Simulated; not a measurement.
## MgHOF: field-gradient calculation

The run: field-gradient calculation of MgHOF (16 atoms in the cell). Method and program: DFT, PBE, plane waves, PAW, no spin polarisation.

The structure derives from an entry of the Crystallography Open Database. Figures and captions count atoms from 1; the log counts them from 0 in places.

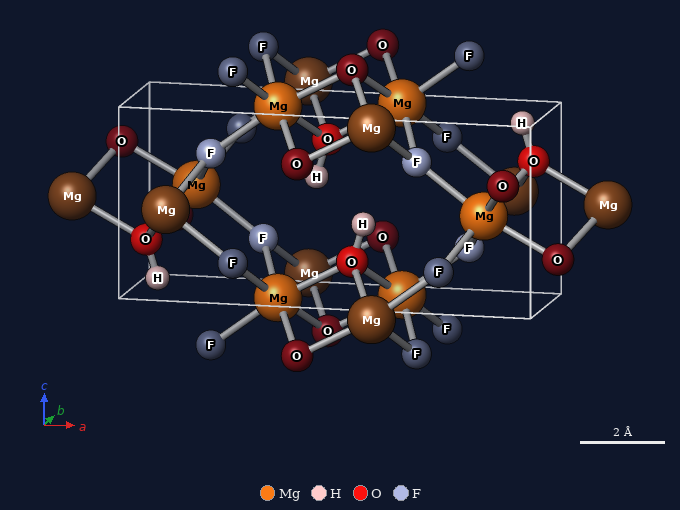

The structure (ball-and-stick view of the cell of the calculation, seen slightly off an axis; neighbours outside the cell are drawn fainter).

Input:
```yaml
crystal:
  lattice:
    - [10.1299, 0.0, 0.0]
    - [0.0, 3.0723, 0.0]
    - [0.0, 0.0, 4.676]
  atoms:
    - { symbol: Mg, position: [0.1322, 0.75, 0.5109] }
    - { symbol: Mg, position: [0.3678, 0.25, 0.0109] }
    - { symbol: Mg, position: [0.6322, 0.75, 0.9891] }
    - { symbol: Mg, position: [0.8678, 0.25, 0.4891] }
    - { symbol: H, position: [0.9247, 0.75, 0.916] }
    - { symbol: H, position: [0.5753, 0.25, 0.416] }
    - { symbol: H, position: [0.4247, 0.75, 0.584] }
    - { symbol: H, position: [0.0753, 0.25, 0.084] }
    - { symbol: O, position: [0.4517, 0.75, 0.7816] }
    - { symbol: O, position: [0.0483, 0.25, 0.2816] }
    - { symbol: O, position: [0.9517, 0.75, 0.7184] }
    - { symbol: O, position: [0.5483, 0.25, 0.2184] }
    - { symbol: F, position: [0.2047, 0.25, 0.7473] }
    - { symbol: F, position: [0.2953, 0.75, 0.2473] }
    - { symbol: F, position: [0.7047, 0.25, 0.7527] }
    - { symbol: F, position: [0.7953, 0.75, 0.2527] }
kpoints:
  mp_grid: { grid: [3, 7, 5] }
scf:
  occupations: { method: methfessel_paxton, width: 0.01 }
hamiltonian:
  xc: pbe
  pseudopotentials: { kind: paw }
output:
  forces: true
  stress: true
  populations: true
  efg:
    quadrupole_moments_barn: { Mg: 0.1994, H: 0.00285783, O: -0.02558 }
    contact_densities: true
  write_density: true
  write_potential: true
  elf: true
  volumetric_format: npy
```

Run on 1 thread of Arm Neoverse V2, 24 GiB of memory available, shared host.

Launch command:
```bash
dft run input.yaml --threads 1 --pin off --max-ram 2560MiB --backend cpu --events-out ev --progress --plain --runs-dir out
```

Log:
```
Engine: dft, aarch64-unknown-linux-gnu
Pseudopotentials: kind: paw
Pseudopotential: Mg, paw, valence charge 10, recommended cutoff 420 eV (normal), Mg.paw
Pseudopotential: H, paw, valence charge 1, recommended cutoff 420 eV (normal), H.paw
Pseudopotential: O, paw, valence charge 6, recommended cutoff 420 eV (normal), O.paw
Pseudopotential: F, paw, valence charge 7, recommended cutoff 420 eV (normal), F.paw
Functional definition: PBE
  parameter kappa = 0.804
  parameter beta = 0.06672455060314922
  exchange = pbe_x(kappa = kappa, mu = beta*pi^2/3)
  correlation = pbe_c(beta = beta)
Crystal: 16 atoms, lattice volume = 145.527 Å³
Basis set: ecut = 420 eV, 2845 PW (Γ), exchange–correlation on 144×48×64 points (8 copies of the dense FFT grid, shifted against one another)
Bands: 64, of which v1, the nominal top of the filled ones, is band 48 counted from 1 (47 counted from 0)
Symmetry: 8 space group operations
Space group: Pnma (ITA 62), of the structure as read, at distance tolerance 5.3e-5 Å
k-points: 24 of 105
Non-local potential: Mg, projectors of the file, l = 0: 3, l = 1: 2, l = 2: 1
Non-local potential: H, projectors of the file, l = 0: 2, l = 1: 1
Non-local potential: O, projectors of the file, l = 0: 2, l = 1: 2, l = 2: 1
Non-local potential: F, projectors of the file, l = 0: 2, l = 1: 2, l = 2: 1
PAW form: soft (Blöchl's): semilocal exchange-correlation on the pseudo side does not see the compensation charge
PAW one-centre angular grid: Mg, 110 points (default); XC on 64 Gauss nodes
PAW one-centre angular grid: H, 110 points (default); XC on 64 Gauss nodes
PAW one-centre angular grid: O, 110 points (default); XC on 64 Gauss nodes
PAW one-centre angular grid: F, 110 points (default); XC on 64 Gauss nodes
Initial density: superposition of atomic densities (neutral atoms: chi_scale 0, normalization atom), corrected by the library's trained network
Initial wavefunctions: pseudopotential atomic-orbital guess
Functional: x = pbe(κ = 0.804, μ = 0.2195149727645171), c = pbe(β = 0.06672455060314922)
SCF iter   1: F=—  HF=-13279.405843 eV  |F-HF|=—  |Δ(HF+E_count)|=         —  Δρ=9.59e-4  dr2=3.10e-4  ethr=1.77e-3  ⟨swp⟩=6.2  Hψ=6628  notcnv=0  defer=29
preconditioner: auto → Resta (q_TF=auto, 2.546 Å⁻¹)  ε∞=2.8  [insulator: Δε(μ)=4.829 eV  Ē_g=18.492 eV  σ=0.010 eV  W_gap=1.00  n_scr=44 (ndim 8)  ℏωp=24.6 eV  f_vac=0.046  D(μ)=0.00/eV (n_scr^D=0)  ε∞_Penn≈2.8]
SCF iter   2: F=—  HF=-13279.405463 eV  |F-HF|=—  |Δ(HF+E_count)|=   3.80e-4  S|Δr|=    0.00e0  Δρ=5.04e-4  dr2=9.87e-5  ethr=3.23e-7  ⟨swp⟩=3.0  Hψ=3729  notcnv=0  defer=239
SCF iter   3: F=—  HF=-13279.405225 eV  |F-HF|=—  |Δ(HF+E_count)|=   2.38e-4  S|Δr|=    0.00e0  Δρ=1.71e-4  dr2=2.23e-5  ethr=1.03e-7  ⟨swp⟩=2.0  Hψ=2211  notcnv=0  defer=239
SCF iter   4: F=—  HF=-13279.405223 eV  |F-HF|=—  |Δ(HF+E_count)|=   1.61e-6  S|Δr|=    0.00e0  Δρ=4.19e-5  dr2=1.52e-6  ethr=2.32e-8  ⟨swp⟩=2.0  Hψ=1979  notcnv=0  defer=239
SCF iter   5: F=—  HF=-13279.405225 eV  |F-HF|=—  |Δ(HF+E_count)|=   1.79e-6  S|Δr|=    0.00e0  Δρ=1.45e-5  dr2=2.12e-7  ethr=1.58e-9  ⟨swp⟩=3.1  Hψ=2835  notcnv=0  defer=239
SCF iter   6: F=-13279.405225 eV  HF=-13279.405225 eV  |F-HF|=1.33e-8  |Δ(HF+E_count)|=   1.78e-7  S|Δr|=    0.00e0  Δρ=5.98e-6  dr2=3.93e-8  ethr=1.04e-10  ⟨swp⟩=15.3  Hψ=11945  notcnv=0
SCF 1 converged in 6 iterations: F = -13279.405225 eV  dr2 = 3.93e-8
  greatest PAW one-centre occupation: 1.000 electrons in one spin orbital (limit 2), on the Mg atom at site 2 (counted from 0), in its partial waves of l = 0
```

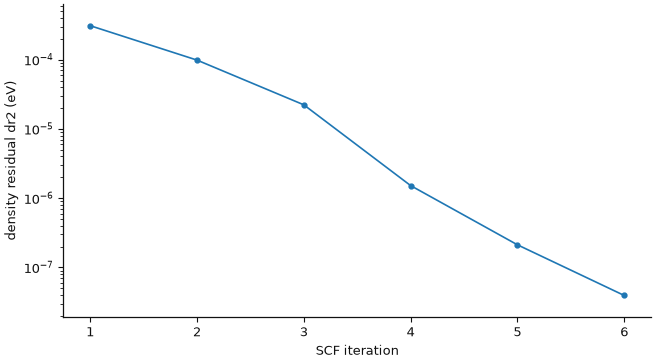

Convergence of the self-consistent field: density residual dr2 against the SCF iteration. The residual falls at every step.

```
SCF converged after 6 iterations
Stability not checked: this state was not tested for a lower state beside it, because cold or Methfessel-Paxton smearing, or corrected tetrahedra, fill the levels in a way that the test cannot read (fill_not_monotonic; see scf.lower_state_search)
Free energy (F): -13279.405225 eV
Harris-Foulkes:  -13279.405225 eV  (|F-HF|=1.33e-8)
Internal energy: -13279.405225 eV  (E = F + TS)
E sigma→0 (E₀):  -13279.405225 eV
Fermi energy:    6.252531 eV
Step filling:    the computed levels leave a gap of 4.8258 eV = 482.6 smearing widths at the electron count; against every level under it full and every level over it empty, smearing changes F+E_penalty+E_count by +0.00e0 meV and its σ→0 estimate by +0.00e0 meV
--- Per-component energies (eV) ---
  E_band       = -1610.356682
  E_kinetic    = 1906.582083
  E_local      = -10322.175383  (includes V_loc(G=0)·N_el)
  E_nonlocal   = 873.365151
  E_hartree    = 3723.206184
  E_xc         = -773.338588
  E_vxc        = -990.963265  (∫ρ·V_xc dr)
  E_paw        = -2608.903180  (= ΣΔE_a)
  E_vpaw       = -523.588794  (= ΣTr[D̂ρ^β])
  E_aug_tail   = 0.013687  (compensation charges beyond the density's cutoff)
  E_ewald      = -6078.155179
  E_smearing   = -0.000000  (= −TS)
  E_closure    = -0.000000  (closes the sum)
  Σ components = -13279.405225   (vs F -13279.405225, Δ=0.00e0)
--- Forces (eV/Å), atoms counted from 1 ---
  atom   1  Mg    -0.19675095     0.00000000    -0.10554571
  atom   2  Mg     0.19675095     0.00000000    -0.10554571
  atom   3  Mg    -0.19675095     0.00000000     0.10554571
  atom   4  Mg     0.19675095     0.00000000     0.10554571
  atom   5  H      0.13770797     0.00000000     0.36224020
  atom   6  H     -0.13770797     0.00000000     0.36224020
  atom   7  H      0.13770797     0.00000000    -0.36224020
  atom   8  H     -0.13770797     0.00000000    -0.36224020
  atom   9  O     -0.10362194     0.00000000     0.43741721
  atom  10  O      0.10362194     0.00000000     0.43741721
  atom  11  O     -0.10362194     0.00000000    -0.43741721
  atom  12  O      0.10362194     0.00000000    -0.43741721
  atom  13  F      0.22272715     0.00000000     0.23119775
  atom  14  F     -0.22272715     0.00000000     0.23119775
  atom  15  F      0.22272715     0.00000000    -0.23119775
  atom  16  F     -0.22272715     0.00000000    -0.23119775
  max |Σ_I F_I| component: 1.39e-16 eV/Å
--- Stress (GPa, compression-positive) ---
        2.699838       0.000000       0.000000
        0.000000       4.073131       0.000000
        0.000000       0.000000       3.202514
  P = ⅓ Tr σ = 3.3252 GPa (33.252 kbar)
--- PAW observables at the nuclei: V_zz in 10²¹ V/m², potentials from the cell's mean, atoms counted from 1 ---
  atom   1  Mg V_zz =    -0.744170   η = 0.2712   by run symmetry: allowed   C_q = -3.5880 MHz
            electrostatic potential = -1100.471873 V   contact ρ = 7795.886293 e/Å³
  atom   2  Mg V_zz =    -0.744170   η = 0.2712   by run symmetry: allowed   C_q = -3.5880 MHz
            electrostatic potential = -1100.471873 V   contact ρ = 7795.886293 e/Å³
  atom   3  Mg V_zz =    -0.744170   η = 0.2712   by run symmetry: allowed   C_q = -3.5880 MHz
            electrostatic potential = -1100.471873 V   contact ρ = 7795.886293 e/Å³
  atom   4  Mg V_zz =    -0.744170   η = 0.2712   by run symmetry: allowed   C_q = -3.5880 MHz
            electrostatic potential = -1100.471873 V   contact ρ = 7795.886293 e/Å³
  atom   5  H  V_zz =    +4.373464   η = 0.0021   by run symmetry: allowed   C_q = +0.3022 MHz
            electrostatic potential = -37.743497 V   contact ρ = 3.067757 e/Å³
  atom   6  H  V_zz =    +4.373464   η = 0.0021   by run symmetry: allowed   C_q = +0.3022 MHz
            electrostatic potential = -37.743497 V   contact ρ = 3.067757 e/Å³
  atom   7  H  V_zz =    +4.373464   η = 0.0021   by run symmetry: allowed   C_q = +0.3022 MHz
            electrostatic potential = -37.743497 V   contact ρ = 3.067757 e/Å³
  atom   8  H  V_zz =    +4.373464   η = 0.0021   by run symmetry: allowed   C_q = +0.3022 MHz
            electrostatic potential = -37.743497 V   contact ρ = 3.067757 e/Å³
  atom   9  O  V_zz =   +12.084159   η = 0.0694   by run symmetry: allowed   C_q = -7.4743 MHz
            electrostatic potential = -619.957855 V   contact ρ = 2154.008408 e/Å³
  atom  10  O  V_zz =   +12.084159   η = 0.0694   by run symmetry: allowed   C_q = -7.4743 MHz
            electrostatic potential = -619.957855 V   contact ρ = 2154.008408 e/Å³
  atom  11  O  V_zz =   +12.084159   η = 0.0694   by run symmetry: allowed   C_q = -7.4743 MHz
            electrostatic potential = -619.957855 V   contact ρ = 2154.008408 e/Å³
  atom  12  O  V_zz =   +12.084159   η = 0.0694   by run symmetry: allowed   C_q = -7.4743 MHz
            electrostatic potential = -619.957855 V   contact ρ = 2154.008408 e/Å³
  atom  13  F  V_zz =    -3.296513   η = 0.2262   by run symmetry: allowed
            electrostatic potential = -735.599012 V   contact ρ = 3125.999547 e/Å³
  atom  14  F  V_zz =    -3.296513   η = 0.2262   by run symmetry: allowed
            electrostatic potential = -735.599012 V   contact ρ = 3125.999547 e/Å³
  atom  15  F  V_zz =    -3.296513   η = 0.2262   by run symmetry: allowed
            electrostatic potential = -735.599012 V   contact ρ = 3125.999547 e/Å³
  atom  16  F  V_zz =    -3.296513   η = 0.2262   by run symmetry: allowed
            electrostatic potential = -735.599012 V   contact ρ = 3125.999547 e/Å³
--- Band table (eV; the first three rows and the last of 24) ---
  k-point 0: bands = ["-68.5054", "-68.5051", "-68.5037", "-68.5034", "-35.2911", "-35.2848", "-35.2714", "-35.2682", "-35.2668", "-35.2642", "-35.2611", "-35.2602", "-35.2441", "-35.2428", "-35.2391", "-35.2378", "-18.3813", "-18.3597", "-18.0228", "-18.0162", "-13.9030", "-13.8436", "-13.2227", "-13.2024", "-2.5804", "-2.3160", "-1.2887", "-0.6865", "-0.4290", "-0.3987", "0.0034", "0.0549", "0.3199", "0.4150", "0.4429", "0.8000", "0.8661", "0.8713", "1.0338", "1.2910", "2.1158", "2.4438", "2.7977", "3.0164", "3.0397", "3.0693", "3.8288", "3.8396", "8.6655", "10.8351", "10.9403", "13.0866", "13.7372", "14.4249", "14.5010", "15.0728", "15.3209", "16.2120", "16.5354", "16.8481", "17.3152", "17.6808", "17.9897", "18.7433"]
  k-point 1: bands = ["-68.5054", "-68.5051", "-68.5036", "-68.5034", "-35.2907", "-35.2857", "-35.2706", "-35.2682", "-35.2670", "-35.2647", "-35.2608", "-35.2602", "-35.2440", "-35.2430", "-35.2390", "-35.2379", "-18.3448", "-18.3261", "-18.0533", "-18.0490", "-13.8470", "-13.7948", "-13.2922", "-13.2782", "-2.4280", "-2.2596", "-1.1952", "-0.9060", "-0.7707", "-0.3448", "0.0777", "0.1309", "0.3886", "0.4572", "0.4831", "0.8222", "0.8298", "0.8771", "0.8970", "1.0949", "2.2308", "2.4938", "2.8945", "3.0527", "3.0636", "3.1106", "3.7745", "3.7873", "9.1861", "11.0363", "11.2075", "12.8734", "13.5372", "13.8762", "14.8111", "14.8726", "15.3997", "15.6044", "16.9329", "17.1135", "17.1775", "17.9477", "18.1202", "18.2120"]
  k-point 2: bands = ["-68.5053", "-68.5052", "-68.5036", "-68.5035", "-35.2894", "-35.2876", "-35.2691", "-35.2684", "-35.2671", "-35.2660", "-35.2604", "-35.2602", "-35.2437", "-35.2433", "-35.2386", "-35.2382", "-18.2507", "-18.2394", "-18.1379", "-18.1346", "-13.6937", "-13.6631", "-13.4624", "-13.4581", "-2.1891", "-2.1558", "-1.0391", "-1.0290", "-0.7558", "-0.5883", "-0.3264", "-0.1020", "0.5683", "0.5886", "0.7077", "0.7213", "0.7517", "0.8133", "0.9245", "0.9263", "2.4317", "2.5198", "3.0452", "3.0840", "3.1658", "3.1888", "3.6707", "3.6804", "10.3828", "11.4566", "11.6415", "12.5546", "12.7605", "13.4080", "14.2110", "14.3688", "15.7995", "15.9186", "16.9312", "16.9433", "17.7805", "17.7978", "17.9898", "18.4437"]
  k-point 23: bands = ["-68.5027", "-68.5027", "-68.5023", "-68.5023", "-35.2838", "-35.2833", "-35.2820", "-35.2815", "-35.2685", "-35.2678", "-35.2644", "-35.2639", "-35.2604", "-35.2603", "-35.2593", "-35.2592", "-18.0810", "-18.0799", "-18.0563", "-18.0559", "-13.3783", "-13.3782", "-13.3277", "-13.3253", "-1.6946", "-1.6622", "-1.3944", "-1.3532", "-0.9473", "-0.8952", "-0.8406", "-0.7910", "0.1120", "0.1845", "0.2558", "0.2825", "0.8863", "0.9123", "0.9481", "0.9604", "2.0770", "2.1388", "2.2036", "2.2772", "2.7643", "2.7811", "2.9097", "2.9278", "12.9158", "13.0453", "13.7389", "14.0080", "14.1599", "14.2447", "15.0486", "15.1596", "15.8376", "15.9334", "16.2293", "16.3636", "16.5985", "16.8694", "17.0760", "17.3711"]
--- Löwdin populations: 16 sites ---
  site symbol       q [e]
     0     Mg      8.3842
     1     Mg      8.3842
     2     Mg      8.3842
     3     Mg      8.3842
     4      H      0.6276
     5      H      0.6276
     6      H      0.6276
     7      H      0.6276
     8      O      7.0788
     9      O      7.0788
    10      O      7.0788
    11      O      7.0788
    12      F      7.7570
    13      F      7.7570
    14      F      7.7570
    15      F      7.7570
  spilling = 0.006347 (of n_electrons = 96.000000)
```

File populations.tsv:
```
# site	symbol	l	j	q
# orbitals = lowdin
# n_electrons = 96.000000
# spilling = 0.006347
0	Mg	0_2S	-	1.997507
0	Mg	0_3S	-	0.386914
0	Mg	1_2P	-	5.999796
1	Mg	0_2S	-	1.997507
1	Mg	0_3S	-	0.386914
1	Mg	1_2P	-	5.999796
2	Mg	0_2S	-	1.997507
2	Mg	0_3S	-	0.386914
2	Mg	1_2P	-	5.999796
3	Mg	0_2S	-	1.997507
3	Mg	0_3S	-	0.386914
3	Mg	1_2P	-	5.999796
4	H	0_1S	-	0.627597
5	H	0_1S	-	0.627597
6	H	0_1S	-	0.627597
7	H	0_1S	-	0.627597
8	O	0_2S	-	1.717090
8	O	1_2P	-	5.361725
9	O	0_2S	-	1.717090
9	O	1_2P	-	5.361725
10	O	0_2S	-	1.717090
10	O	1_2P	-	5.361725
11	O	0_2S	-	1.717090
11	O	1_2P	-	5.361725
12	F	0_2S	-	1.928034
12	F	1_2P	-	5.829013
13	F	0_2S	-	1.928034
13	F	1_2P	-	5.829013
14	F	0_2S	-	1.928034
14	F	1_2P	-	5.829013
15	F	0_2S	-	1.928034
15	F	1_2P	-	5.829013
```

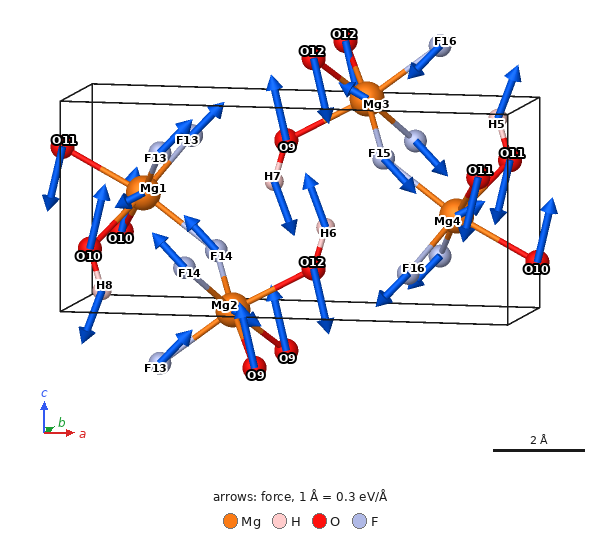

Forces on the atoms as blue arrows (ball-and-stick view of the cell of the calculation, seen slightly off an axis; bonded neighbours outside the cell are drawn too; atoms are numbered from 1 in the order of the input). The largest act on all 4 O atoms (0.45 eV/Å); all 4 H atoms (0.39 eV/Å); all 4 F atoms (0.32 eV/Å); all 4 Mg atoms (0.22 eV/Å). The geometry is not a stationary point of this energy.

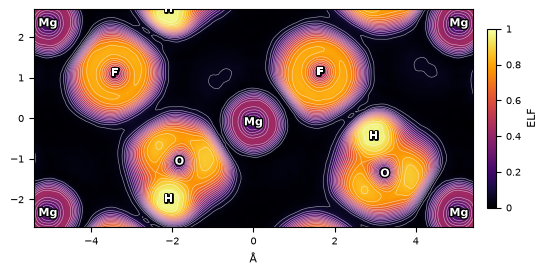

Electron localisation function on the (010) plane of the conventional cell. Atoms in the plane: Mg, H, O and F. Mg–O (2.07 Å): the ELF is about 0.35 at the midpoint, as expected for ionic bonding with no shared pair. Core electrons are frozen (PAW), so the fields are smoothed inside the atomic spheres.

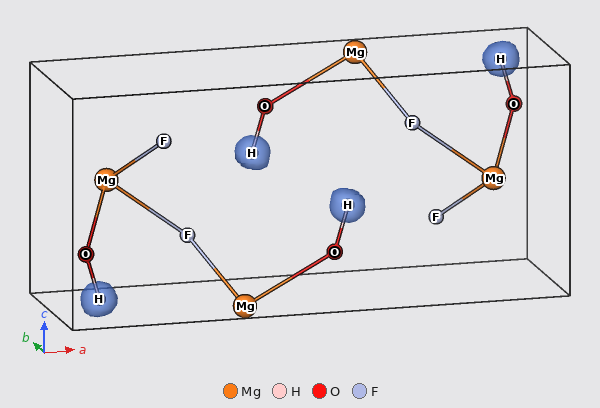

Isosurface of the ELF at 0.9 (blue), seen slightly off an axis. Only the valence region is drawn (cores and ρ < 0.01 e/Å³ removed). Sticks mark near contacts. The outline is the cell set on symmetry axes. Along the contacts the grid gives the following. O–H (0.96 Å): the ELF climbs to about 1 towards the hydrogen (a covalent bond by its length). Mg–F (2.03 Å): the ELF is about 0.20 at the midpoint (a closed-shell, largely ionic contact).

Results in brief:

| quantity | value |
| --- | --- |
| outcome | converged |
| space group (tolerance 0.01 Å) | Pnma (62) |
| electrons treated | 96 |
| free energy | −13279.4052 eV |
| Fermi energy | 6.253 eV |
| gap on the k-point mesh | 4.83 eV |
| pressure | 3.33 GPa |
| field gradient V_zz (10²¹ V/m²) | Mg −0.74, Mg −0.74, Mg −0.74, Mg −0.74, H 4.37, H 4.37, H 4.37, H 4.37 (the first 8 of 16 sites) |
| largest force (length of the vector) | 0.450 eV/Å |
| wall time | 16 s |
| peak memory | 0.48 GiB |

Notes:

Settings chosen away from the usual ones: scf.occupations.method = "methfessel_paxton", scf.occupations.width = 0.01.
